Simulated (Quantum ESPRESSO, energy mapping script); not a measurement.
# Spin model of MnS (Browneite) from collinear orders (isotropic strain to volume × 1.06), part 3 of 3

How strongly do the moments of MnS (Browneite) couple under PBE+U (4 eV), QE, GBRV? The plan is to run several orders and fit a Heisenberg model.

PBE with U = 4 eV on Mn d, ortho-atomic projectors; plane waves, U on orthogonalised atomic orbitals unless named otherwise, collinear spin, no spin–orbit coupling.

So far. Step 9 (Order 8: uncompensated ++−, cell D of 6 atoms): The run ends ferrimagnetic, 39.20 meV a magnetic atom below the parallel order of its cell. Step 10 (Order 9: parallel, cell E of 6 atoms): The run ends ferromagnetic. For each magnetic atom its energy differs from the parallel run of the first cell by -1.07 meV, an error that one common reference would have brought in.

### 11. Uncompensated ++− start in cell E (6 atoms)

Level of this step: PBE with U = 4 eV on Mn d, ortho-atomic projectors, GBRV potentials (Quantum ESPRESSO).

This order reverses 5.33 of the 12 neighbours at 4.04 Å, 1.33 of the 6 neighbours at 5.71 Å and 16 of the 24 neighbours at 6.99 Å, counted for an average magnetic atom.

pw.in

```
&control
  calculation = 'scf'
  prefix = 'pw'
  outdir = './tmp/'
  pseudo_dir = './pseudo/'
  verbosity = 'low'
/
&system
  ibrav = 0
  nat = 6
  ntyp = 3
  ecutwfc = 45
  ecutrho = 360
  nbnd = 49
  occupations = 'smearing'
  smearing = 'fd'
  degauss = 0.00367493
  nspin = 2
  starting_magnetization(1) = 0.3000
  starting_magnetization(2) = -0.3000
/
&electrons
  conv_thr = 1.5e-08
  electron_maxstep = 120
  mixing_beta = 0.3
  mixing_mode = 'plain'
/
ATOMIC_SPECIES
  Mn1 54.9380 Mn.upf
  Mn2 54.9380 Mn.upf
  S 32.0600 S.upf
CELL_PARAMETERS angstrom
  0.00000000 2.85491590 2.85491590
  0.00000000 2.85491590 -2.85491590
  -8.56474771 -2.85491590 0.00000000
ATOMIC_POSITIONS crystal
  Mn1 0.00000000 0.00000000 0.00000000
  Mn1 0.33333333 0.33333333 0.66666667
  Mn2 0.66666667 0.66666667 0.33333333
  S 0.41666667 0.91666667 0.83333333
  S 0.75000000 0.25000000 0.50000000
  S 0.08333333 0.58333333 0.16666667
K_POINTS automatic
  6 6 6 0 0 0
HUBBARD {ortho-atomic}
U Mn1-3d 4
U Mn2-3d 4
```

Started as:

```sh
> OMP_NUM_THREADS=1 mpirun -n 8 pw.x -nk 8 -in pw.in > pw.out
```

The log of the run:

```text
[banner, memory and clock lines left out]
Program PWSCF v.7.5 starts
[...]
unit-cell volume          =     942.1668 (a.u.)^3
     number of atoms/cell      =            6
[...]
number of electrons       =        63.00
     number of Kohn-Sham states=           49
     kinetic-energy cutoff     =      45.0000  Ry
     charge density cutoff     =     360.0000  Ry
[...]
The total energy is F=E-TS. E is the sum of the following terms:
     one-electron contribution =    -485.14789084 Ry
     hartree contribution      =     257.36051461 Ry
     xc contribution           =    -105.50235658 Ry
     ewald contribution        =    -372.84389211 Ry
     Hubbard energy            =       0.12700563 Ry
     total magnetization       =     5.00 Bohr mag/cell
     absolute magnetization    =    14.72 Bohr mag/cell
     convergence has been achieved in  12 iterations
[key lines of the parts left out:]
!    total energy              =    -706.00661929 Ry
the Fermi energy is     6.8282 ev
```

It took 49 s on 8 MPI ranks of Arm Neoverse V2, shared host; peak memory 1.5 GiB; 6.5 min of CPU time.

The run ends ferrimagnetic, 51.27 meV a magnetic atom below the parallel order of its cell.

### 12. From energies to couplings

Each energy difference is a sum of couplings weighted by the pairs that the order reverses. A few near shells are fitted to the differences by least squares. Energies are those extrapolated to zero occupation width, not the free energies F.

The orders that converged (zero: parallel moments in the same cell):

```
                      order  atoms  energy (meV a magnetic atom)  moments (μB)  moments kept as typed  opposed neighbours at 4.04, 5.71, 6.99 Å
         parallel in cell A      4                          0.00          4.42                    yes                                   0, 0, 0
   compensated +− in cell A      4                        -75.30          4.36                    yes                                  8, 0, 16
         parallel in cell B      4                          0.00          4.42                    yes                                   0, 0, 0
   compensated +− in cell B      4                        -57.77          4.37                    yes                                  6, 6, 12
         parallel in cell C      6                          0.00          4.42                    yes                                   0, 0, 0
uncompensated ++− in cell C      6                        -63.87  4.34 to 4.38                    yes                             6.67, 2.67, 8
         parallel in cell D      6                          0.00          4.42                    yes                                   0, 0, 0
uncompensated ++− in cell D      6                        -39.20  4.37 to 4.40                    yes                                  4, 4, 12
         parallel in cell E      6                          0.00          4.42                    yes                                   0, 0, 0
uncompensated ++− in cell E      6                        -51.27  4.36 to 4.39                    yes                            5.33, 1.33, 16
```

The Heisenberg fit (each pair counts twice, positive J is ferromagnetic):

```
 pair  distance (Å)  neighbours  J (meV)
Mn–Mn          4.04          12    -4.68
Mn–Mn          5.71           6   -0.120
Mn–Mn          6.99          24  -0.0232
```

Adding the shell at 8.07 Å gives -4.7, -0.11, -0.020 and -0.057 meV and a mean-field temperature of 143 K.

In mean field these couplings order at 142 K, and give a Curie–Weiss temperature of -445 K.

### 13. Ordering temperature by Monte Carlo

Mean field ignores fluctuations and overstates the ordering temperature, so the model is also sampled. The heat capacity peaks where order sets in.

Classical unit spins with these couplings on 8×8×4 copies of a cell that holds the lowest order (512 spins), heat-bath sweeps, cooled from random directions, 1009 sweeps to settle and 3027 measured at each temperature, averaged over 8 runs.

```
T (K)  order along the lowest pattern  net moment  heat capacity (k_B a spin)
 17.0                            0.21        0.01                        1.00
 29.1                            0.18        0.01                        1.09
 47.1                            0.18        0.01                        1.86
 59.2                            0.12        0.01                        1.09
 71.3                            0.09        0.01                        0.86
 89.4                            0.08        0.02                        0.65
  101                            0.07        0.02                        0.56
  114                            0.07        0.02                        0.49
  126                            0.07        0.02                        0.43
  144                            0.06        0.02                        0.37
  156                            0.06        0.02                        0.33
```

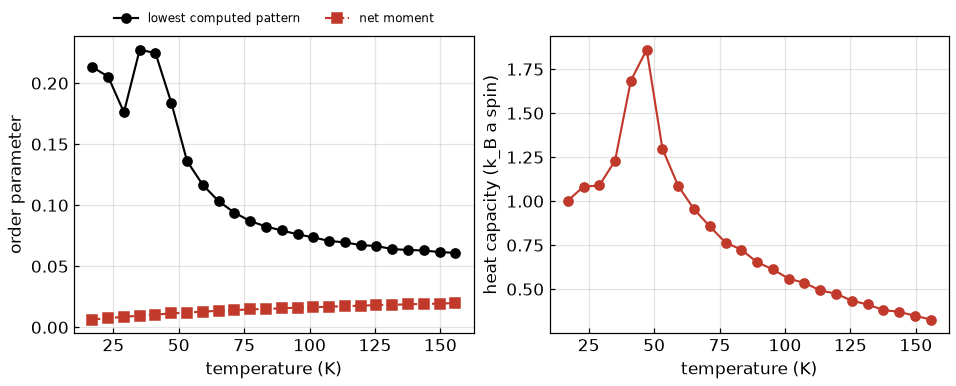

Order parameter and heat capacity against temperature.

The smoothed heat capacity peaks at 45.2 K. The order column follows one pattern alone; equivalent domains or another pattern share the rest.

### 14. Comparison

The first set of orders, under PBE+U (4 eV), QE, GBRV, isotropic strain to volume × 1, took 42 min of CPU time summed over its finished orders (seed run apart), these 50 min.

```
                                  quantity  this set  first set
J at 4.04 Å (3.96 Å in the first set), meV     -4.68      -6.47
J at 5.71 Å (5.60 Å in the first set), meV    -0.120     -0.183
J at 6.99 Å (6.86 Å in the first set), meV   -0.0232    -0.0373
       ordering temperature, mean field, K       142        195
        heat-capacity peak, Monte Carlo, K      45.2       62.4
```

The coupling that led in the first set goes from -6.47 to -4.68 meV.

### 15. Results

| Item | Value |
| --- | --- |
| lowest order tried | compensated +− in cell A |
| largest fitted value, Mn–Mn at 4.04 Å | -4.68 meV |
| ordering temperature, mean field | 142 K |
| heat-capacity peak, Monte Carlo | 45.2 K |

In words: Of the orders tried, MnS (Browneite) (isotropic strain to volume × 1.06) prefers the order “compensated +− in cell A” under PBE+U (4 eV), QE, GBRV, with 8 of 12 neighbours at 4.04 Å, 0 of 6 neighbours at 5.71 Å and 16 of 24 neighbours at 6.99 Å opposed, and the heat capacity of the fitted model peaks near 45 K (Monte Carlo, classical spins). The model's best pattern is not among the orders that were run. The largest fitted coupling is the Mn–Mn pair at 4.04 Å, antiferromagnetic at -4.7 meV, across a ligand at about 109°. The orders also reverse pairs at 8.07 Å, which are not fitted, so the fitted values hold their part too. With 5 differences for 3 couplings the fit misses by 0.44 meV at most, a small part of the spread. In the fitted orders moments change by up to 1.7 % against the parallel run of the same cell, so their size stays put. Monte Carlo puts the peak at 0.32 of the mean-field temperature, low enough to point to frustration or weakly coupled layers or chains. In tests on simple cubic and body-centred models such peaks lay 5 to 6 % under the bulk value. On cooling, the order along the one computed pattern stays at or under 0.23: the model settles in an equivalent domain, a degenerate mixture or another order. The Curie–Weiss temperature is 9.8 times the peak temperature in size, a mark of frustration. The parallel order holds 5 μB a magnetic atom, spin 2.5; the common factor (S+1)/S would raise the classical 45.2 K to 63.3 K, a correction that often overshoots.

[Logs and program files are shortened in this print: banners, set-up blocks, solver, clock and traceback lines can be left out without a mark of their own.]

[Logs are printed without paths, hosts, clocks, repeated set-up lines and the standing remarks that a program may print on its own settings, such as how far it seeks lower states.]

[Hosts, paths, dates, database ids (printed as entryN), source tags and the programs' standing remarks are cut or masked in the printed files.]

[Where a cell is said to come from a database of computed structures, the database is the Materials Project.]
